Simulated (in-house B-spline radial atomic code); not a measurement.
**Po⁴¹⁺: excited configurations**

Aim: the energies of several excited configurations of Po⁴¹⁺ above a reference configuration, each from its own self-consistent run.

Method: Dirac-Hartree-Fock, average of configuration, Fermi nucleus, basis-set limit. Code: in-house B-spline radial atomic code version 1.

## (1) Starting point

* element: polonium (Z = 84)
* charge: +41
* electrons: 43
* configuration: [Kr] 4d7
* Hamiltonian: Dirac-Coulomb
* nucleus: Fermi, rms radius 5.563 fm

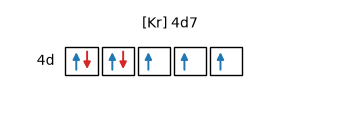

Outer shells as boxes.

The boxes draw the filling by Hund's rule, which heavy ions in jj coupling don't follow; these runs average over all states of the configuration.

Settings, as recorded:

```ini
Z = 84
electrons = 43.0
configuration = [Kr] 4d7
hamiltonian = dirac
method = hf
spin_polarised = False
nucleus = fermi
rms_radius = 5.5628
mass_number = 209
atomic_mass = 208.982430361
speed_of_light = 137.035999084
```

This reference run was done before. Its total energy is -21187.130561 hartree, and its levels are (the highest eight at most):

```
orbital  occupation  energy (eV)  <r> (bohr)
  3p3/2           4     -5138.01      0.1731
  3d3/2           4     -4645.58      0.1503
  3d5/2           6     -4526.25      0.1551
  4s1/2           2     -2620.22      0.3439
  4p1/2           2     -2479.75      0.3408
  4p3/2           4     -2305.79      0.3651
  4d3/2         2.8     -2089.37      0.3548
  4d5/2         4.2     -2053.84      0.3619
```

## (2) [Ar] 3d9 4s2 4p6 4d7 8g1

Changes to the settings of step 1:

```diff
@@ -2,3 +2,3 @@
 electrons = 43.0
-configuration = [Kr] 4d7
+configuration = [Ar] 3d9 4s2 4p6 4d7 8g1
 hamiltonian = dirac
```

The program writes no log. Results of the run, from its result record (rounded, main fields):

```text
{
  "status": "converged",
  "scf [iteration, energy, orbital gradient]": [
    [1, -20913.8708241, 9.35],
    [2, -21030.1717919, 1.28],
    [3, -21033.0161966, 0.527],
    [4, -21033.5098968, 0.218],
    [5, -21033.6111097, 0.0374],
    [6, -21033.6139609, 0.00047],
    [7, -21033.6139614, 1.07e-05],
    [8, -21033.6139614, 1.59e-07]
  ],
  "energy [hartree]": {"total": -21033.6139614, "kinetic": 24877.6875546, "nuclear": -50327.1523071, "coulomb": 4728.07223708, "exact_exchange": -312.221445885},
  "breit [hartree]": {"gaunt": 29.51997, "retardation": -3.096329, "frequency_dependence": -0.6413694},
  "qed [hartree]": {"self_energy": 23.15424, "uehling": -5.069674, "wichmann_kroll": 0.2410639},
  "total_with_corrections [hartree]": -20989.4719884,
  "orbitals [hartree, bohr; first row names the columns]": [
    ["name", "occ", "eps", "<r>"],
    ["1s1/2", 2.0, -3517.6374, 0.015539],
    ["2s1/2", 2.0, -700.24623, 0.064607],
    ["2p1/2", 2.0, -674.85874, 0.052953],
    ["2p3/2", 4.0, -584.41128, 0.062056],
    ["3s1/2", 2.0, -225.08671, 0.1659],
    ["3p1/2", 2.0, -213.8426, 0.1566],
    ["3p3/2", 4.0, -192.68345, 0.17224],
    ["3d3/2", 3.6, -175.11415, 0.1491],
    ["3d5/2", 5.4, -170.66919, 0.15379],
    ["4s1/2", 2.0, -98.621872, 0.34091],
    ["4p1/2", 2.0, -93.488402, 0.33743],
    ["4p3/2", 4.0, -86.943129, 0.36143],
    ["4d3/2", 2.8, -79.068698, 0.35047],
    ["4d5/2", 4.2, -77.721882, 0.35746],
    ["8g7/2", 0.44444, -14.206541, 1.9733],
    ["8g9/2", 0.55556, -14.192875, 1.9757]
  ],
  "sum_r [bohr^k]": {"-1": 599.2038, "1": 10.47528, "2": 7.070329},
  "energy_minus_base [hartree]": 153.5166,
  "energy_minus_base_with_corrections [hartree]": 153.336563
}
```

Wall time 0.63 s (1 thread, shared host).

energy_minus_base is the energy less that of the reference run.

## (3) Configuration [Ar] 3d9 4s2 4p6 4d7 7p1

Changes to the settings of step 2:

```diff
@@ -2,3 +2,3 @@
 electrons = 43.0
-configuration = [Ar] 3d9 4s2 4p6 4d7 8g1
+configuration = [Ar] 3d9 4s2 4p6 4d7 7p1
 hamiltonian = dirac
```

Result record:

```text
{
  "status": "converged",
  "scf [iteration, energy, orbital gradient]": [
    [1, -20922.5219098, 9.38],
    [2, -21038.2908374, 1.28],
    [3, -21041.266286, 0.526],
    [4, -21041.7783986, 0.216],
    [5, -21041.8819078, 0.038],
    [6, -21041.8849946, 0.000466],
    [7, -21041.8849951, 8.79e-06],
    [8, -21041.8849951, 1.31e-07]
  ],
  "energy [hartree]": {"total": -21041.8849951, "kinetic": 24887.125781, "nuclear": -50355.029531, "coulomb": 4738.34075465, "exact_exchange": -312.321999738},
  "breit [hartree]": {"gaunt": 29.53718, "retardation": -3.099247, "frequency_dependence": -0.6419646},
  "qed [hartree]": {"self_energy": 23.15558, "uehling": -5.069725, "wichmann_kroll": 0.2410681},
  "total_with_corrections [hartree]": -20997.7280329,
  "orbitals [hartree, bohr; first row names the columns]": [
    ["name", "occ", "eps", "<r>"],
    ["1s1/2", 2.0, -3517.3162, 0.015539],
    ["2s1/2", 2.0, -699.96423, 0.064608],
    ["2p1/2", 2.0, -674.57054, 0.052954],
    ["2p3/2", 4.0, -584.12902, 0.062058],
    ["3s1/2", 2.0, -224.84714, 0.16591],
    ["3p1/2", 2.0, -213.60118, 0.15662],
    ["3p3/2", 4.0, -192.44653, 0.17225],
    ["3d3/2", 3.6, -174.86824, 0.14912],
    ["3d5/2", 5.4, -170.42484, 0.15381],
    ["4s1/2", 2.0, -98.412673, 0.34095],
    ["4p1/2", 2.0, -93.27945, 0.33746],
    ["4p3/2", 4.0, -86.736018, 0.36147],
    ["4d3/2", 2.8, -78.857288, 0.35054],
    ["4d5/2", 4.2, -77.511127, 0.35753],
    ["7p1/2", 0.33333, -22.989894, 1.3528],
    ["7p3/2", 0.66667, -22.210391, 1.4009]
  ],
  "sum_r [bohr^k]": {"-1": 599.5357, "1": 9.886591, "2": 4.795516},
  "energy_minus_base [hartree]": 145.245566,
  "energy_minus_base_with_corrections [hartree]": 145.080519
}
```

Wall time 0.46 s (1 thread, shared host).

## (4) Configuration [Ar] 3d9 4s2 4p6 4d7 8f1

Changes to the settings of step 3:

```diff
@@ -2,3 +2,3 @@
 electrons = 43.0
-configuration = [Ar] 3d9 4s2 4p6 4d7 7p1
+configuration = [Ar] 3d9 4s2 4p6 4d7 8f1
 hamiltonian = dirac
```

Result record:

```text
{
  "status": "converged",
  "scf [iteration, energy, orbital gradient]": [
    [1, -20914.558596, 9.35],
    [2, -21030.8446208, 1.28],
    [3, -21033.6793496, 0.528],
    [4, -21034.1716703, 0.218],
    [5, -21034.2726866, 0.0374],
    [6, -21034.2755238, 0.000472],
    [7, -21034.2755242, 1.05e-05],
    [8, -21034.2755242, 1.52e-07]
  ],
  "energy [hartree]": {"total": -21034.2755242, "kinetic": 24878.3499175, "nuclear": -50328.729205, "coulomb": 4728.35337131, "exact_exchange": -312.249608029},
  "breit [hartree]": {"gaunt": 29.52187, "retardation": -3.09684, "frequency_dependence": -0.6413499},
  "qed [hartree]": {"self_energy": 23.15409, "uehling": -5.06965, "wichmann_kroll": 0.2410628},
  "total_with_corrections [hartree]": -20990.1322772,
  "orbitals [hartree, bohr; first row names the columns]": [
    ["name", "occ", "eps", "<r>"],
    ["1s1/2", 2.0, -3517.6179, 0.015539],
    ["2s1/2", 2.0, -700.22527, 0.064607],
    ["2p1/2", 2.0, -674.83794, 0.052953],
    ["2p3/2", 4.0, -584.39043, 0.062056],
    ["3s1/2", 2.0, -225.07827, 0.16591],
    ["3p1/2", 2.0, -213.83292, 0.15661],
    ["3p3/2", 4.0, -192.67642, 0.17224],
    ["3d3/2", 3.6, -175.10346, 0.14911],
    ["3d5/2", 5.4, -170.65917, 0.1538],
    ["4s1/2", 2.0, -98.62947, 0.34092],
    ["4p1/2", 2.0, -93.495615, 0.33744],
    ["4p3/2", 4.0, -86.950942, 0.36144],
    ["4d3/2", 2.8, -79.07561, 0.35049],
    ["4d5/2", 4.2, -77.728953, 0.35748],
    ["8f5/2", 0.42857, -14.88048, 1.9749],
    ["8f7/2", 0.57143, -14.845668, 1.98]
  ],
  "sum_r [bohr^k]": {"-1": 599.2226, "1": 10.4789, "2": 7.061377},
  "energy_minus_base [hartree]": 152.855037,
  "energy_minus_base_with_corrections [hartree]": 152.676274
}
```

Wall time 0.61 s (1 thread, shared host).

## (5) Run with [Kr] 4d6 7f1

Changes to the settings of step 4:

```diff
@@ -2,3 +2,3 @@
 electrons = 43.0
-configuration = [Ar] 3d9 4s2 4p6 4d7 8f1
+configuration = [Kr] 4d6 7f1
 hamiltonian = dirac
```

Result record:

```text
{
  "status": "converged",
  "scf [iteration, energy, orbital gradient]": [
    [1, -21013.405641, 9.17],
    [2, -21127.1183452, 1.44],
    [3, -21130.130746, 0.591],
    [4, -21130.6467572, 0.242],
    [5, -21130.7496907, 0.0437],
    [6, -21130.7529639, 0.000465],
    [7, -21130.7529643, 1.15e-05],
    [8, -21130.7529643, 1.43e-07]
  ],
  "energy [hartree]": {"total": -21130.7529644, "kinetic": 24972.9054227, "nuclear": -50600.4944253, "coulomb": 4815.38593333, "exact_exchange": -318.549895062},
  "breit [hartree]": {"gaunt": 29.68024, "retardation": -3.113079, "frequency_dependence": -0.6408825},
  "qed [hartree]": {"self_energy": 23.1432, "uehling": -5.06743, "wichmann_kroll": 0.2409573},
  "total_with_corrections [hartree]": -21086.4758817,
  "orbitals [hartree, bohr; first row names the columns]": [
    ["name", "occ", "eps", "<r>"],
    ["1s1/2", 2.0, -3514.3126, 0.015539],
    ["2s1/2", 2.0, -697.01482, 0.064632],
    ["2p1/2", 2.0, -671.58956, 0.052974],
    ["2p3/2", 4.0, -581.18962, 0.062093],
    ["3s1/2", 2.0, -223.06184, 0.16641],
    ["3p1/2", 2.0, -211.76558, 0.15715],
    ["3p3/2", 4.0, -190.77322, 0.17289],
    ["3d3/2", 4.0, -172.72441, 0.15015],
    ["3d5/2", 6.0, -168.32715, 0.15491],
    ["4s1/2", 2.0, -97.763898, 0.34265],
    ["4p1/2", 2.0, -92.58068, 0.33941],
    ["4p3/2", 4.0, -86.127061, 0.36355],
    ["4d3/2", 2.4, -78.284283, 0.35277],
    ["4d5/2", 3.6, -76.962744, 0.35976],
    ["7f5/2", 0.42857, -19.600087, 1.4649],
    ["7f7/2", 0.57143, -19.548573, 1.4694]
  ],
  "sum_r [bohr^k]": {"-1": 602.4579, "1": 9.810916, "2": 5.001578},
  "energy_minus_base [hartree]": 56.3775971,
  "energy_minus_base_with_corrections [hartree]": 56.33267
}
```

Run time: 0.62 s. Hardware: 1 thread, shared host.

## (6) [Ar] 3d9 4s2 4p6 4d7 5f1

Changes to the settings of step 5:

```diff
@@ -2,3 +2,3 @@
 electrons = 43.0
-configuration = [Kr] 4d6 7f1
+configuration = [Ar] 3d9 4s2 4p6 4d7 5f1
 hamiltonian = dirac
```

Result record:

```text
{
  "status": "converged",
  "scf [iteration, energy, orbital gradient]": [
    [1, -20939.8288218, 9.34],
    [2, -21055.8510824, 1.28],
    [3, -21058.8209517, 0.528],
    [4, -21059.3318198, 0.218],
    [5, -21059.4352652, 0.0379],
    [6, -21059.4383155, 0.000443],
    [7, -21059.4383159, 1.18e-05],
    [8, -21059.4383159, 1.94e-07]
  ],
  "energy [hartree]": {"total": -21059.4383159, "kinetic": 24903.2278037, "nuclear": -50424.6230001, "coulomb": 4774.51104787, "exact_exchange": -312.554167329},
  "breit [hartree]": {"gaunt": 29.52653, "retardation": -3.098304, "frequency_dependence": -0.6411708},
  "qed [hartree]": {"self_energy": 23.1528, "uehling": -5.069456, "wichmann_kroll": 0.2410535},
  "total_with_corrections [hartree]": -21015.2927926,
  "orbitals [hartree, bohr; first row names the columns]": [
    ["name", "occ", "eps", "<r>"],
    ["1s1/2", 2.0, -3516.4697, 0.015539],
    ["2s1/2", 2.0, -699.05915, 0.064606],
    ["2p1/2", 2.0, -673.67543, 0.052952],
    ["2p3/2", 4.0, -583.22507, 0.062056],
    ["3s1/2", 2.0, -223.93796, 0.16594],
    ["3p1/2", 2.0, -212.68949, 0.15665],
    ["3p3/2", 4.0, -191.54351, 0.17229],
    ["3d3/2", 3.6, -173.95937, 0.14915],
    ["3d5/2", 5.4, -169.51724, 0.15385],
    ["4s1/2", 2.0, -97.627909, 0.34129],
    ["4p1/2", 2.0, -92.492357, 0.33786],
    ["4p3/2", 4.0, -85.967678, 0.36197],
    ["4d3/2", 2.8, -78.084141, 0.35113],
    ["4d5/2", 4.2, -76.742903, 0.35816],
    ["5f5/2", 0.42857, -40.116355, 0.6426],
    ["5f7/2", 0.57143, -39.965035, 0.64569]
  ],
  "sum_r [bohr^k]": {"-1": 600.3642, "1": 9.154515, "2": 3.13356},
  "energy_minus_base [hartree]": 127.692246,
  "energy_minus_base_with_corrections [hartree]": 127.515759
}
```

Wall time 0.56 s (1 thread, shared host).

## (7) All configurations in order

| net move | configuration | energy above the reference (eV) | with Breit, QED, recoil (eV) | largest <r> (bohr) |
| --- | --- | --- | --- | --- |
| 4d → 7f | [Kr] 4d6 7f1 | 1534.11 | 1532.89 | 1.47 |
| 3d → 5f | [Ar] 3d9 4s2 4p6 4d7 5f1 | 3474.68 | 3469.88 | 0.646 |
| 3d → 7p | [Ar] 3d9 4s2 4p6 4d7 7p1 | 3952.33 | 3947.84 | 1.40 |
| 3d → 8f | [Ar] 3d9 4s2 4p6 4d7 8f1 | 4159.40 | 4154.53 | 1.98 |
| 3d → 8g | [Ar] 3d9 4s2 4p6 4d7 8g1 | 4177.40 | 4172.50 | 1.98 |

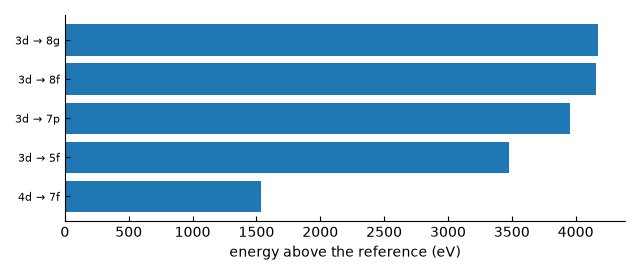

Energy of each configuration above the reference.

Quantum defects of the promoted electron, δ = n − ζ/√(−2ε) with ζ = 42 and ε its orbital energy in hartree:

| promotion | δ |
| --- | --- |
| 4d → 7f | 0.287 |
| 3d → 5f | 0.306 |
| 3d → 7p | 0.735 |
| 3d → 8f | 0.296 |
| 3d → 8g | 0.119 |

**Reading.** At the bottom stands 4d → 7f (1534.11 eV), at the top 3d → 8g (4177.40 eV). Koopmans' estimate of the ionisation threshold is 2053.84 eV; 4 configurations exceed it by over 2 % and could autoionise. Of those tabulated, the defect is largest for 7p (0.73) and least for 8g (0.12). Two partly filled shells share a symmetry and can mix in the average, which may lower the energy, for: 3d → 5f; 3d → 7p; 3d → 8f; 3d → 8g. These are averages over configurations, without correlation, not spectroscopic levels.
